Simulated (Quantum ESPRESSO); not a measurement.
# Magnetism of ZrFe₂ against volume

ZrFe₂, cubic, space group Fd3̄m (No. 227), with a = 7.087 Å. Three magnetic states were followed over a range of volumes, computed with PBE in Quantum ESPRESSO (a plane-wave cutoff of 544 eV and 8 × 8 × 8 k-points); the cell was scaled and nothing relaxed.

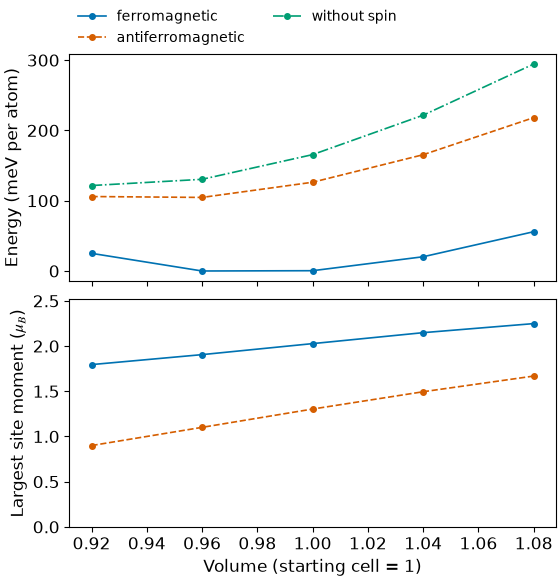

In the antiferromagnetic state 4 of 6 magnetic neighbours at 2.51 Å are antiparallel. Of the states tried, the ferromagnetic one is lowest at every volume. In the ferromagnetic state the largest moment grows from 1.80 to 2.25 μB as the cell expands from 0.92 to 1.08. Whether the real crystal orders in this way isn't compared here.

Wall times in the study that this comes from, which may hold more runs than are used here (Quantum ESPRESSO's pw.x, SCF, ZrFe2, 6 atoms, k-mesh 8×8×8, cutoff 544.2 eV), all on 2 MPI ranks of AMD EPYC 9R45 (Zen 5), shared host:

| level | runs | wall time |
| --- | --- | --- |
| PBE, spin-polarised | 10 | 51 s to 4.8 min each |
| PBE | 5 | 25 to 33 s each |

[This study's Quantum ESPRESSO runs used version 7.5.]
